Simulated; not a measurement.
# How Al expands on heating

Aluminum (Al), cubic, space group Fm3̄m (No. 225); a = 4.014 Å. Computed with PBEsol phonons from the program in the quasi-harmonic approximation.

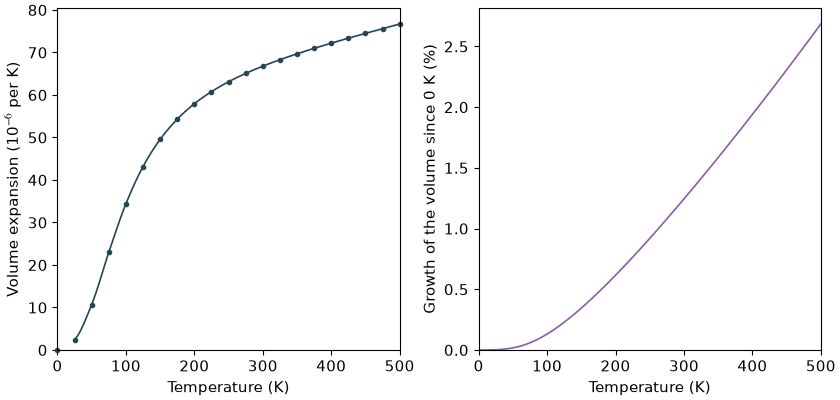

At 300 K the volume grows by 66.8 × 10⁻⁶ per kelvin, which is 22.3 × 10⁻⁶ for a length. From 0 to 500 K the volume grows by 2.68 % in all. The quasi-harmonic approximation behind this lets the phonons depend on the volume and on nothing else, which fails near melting.

Cost of the run (DFPT phonons, PBEsol, Al, 1 atom, k-mesh 20×20×20, cutoff 420 eV, q-mesh 4×4×4): 36 s of wall time on 4 threads of Arm Neoverse V2, shared host.
